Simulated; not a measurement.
# Counting the atoms in a cell of Ta₂O₅

Ta₂O₅ (space group I4/mmm, No. 139); a = 5.241 Å and c = 9.577 Å. The picture shows the structure after relaxing cell and atoms with PBEsol.

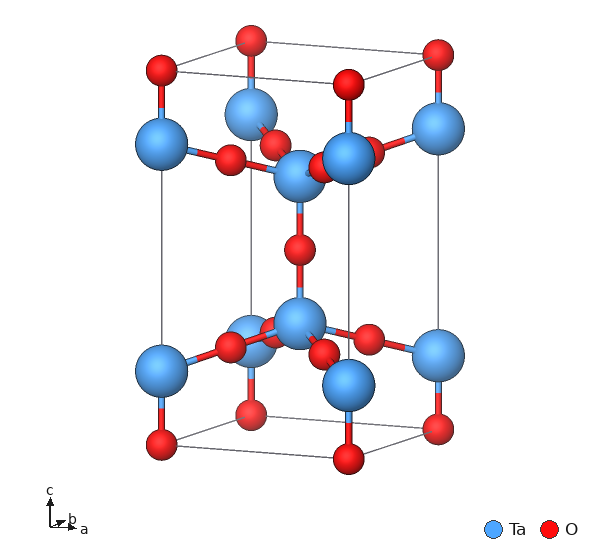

An atom on a face belongs half to this cell, one on an edge a quarter and one at a corner an eighth, since the neighbouring cells share it. That gives:

```
element        place  drawn  share of each  atoms
     Ta   on an edge      8            1/4      2
     Ta       inside      2              1      2
      O  at a corner      8            1/8      1
      O       inside      9              1      9
```

So the cell holds 4 Ta and 10 O, which is two formula units of Ta₂O₅.

Its volume is 263.06 Å³ and the atoms in it weigh 883.78 u, so the density is 883.78 × 1.6605 / 263.06 = 5.58 g/cm³.

Whether Ta₂O₅ takes this structure at room conditions isn't tested here.

The run (cell relaxation, PBEsol, Ta2O5, 7 atoms, k-mesh 6×6×6, cutoff 600 eV) took 13 s on 8 threads of Arm Neoverse V1, shared host.
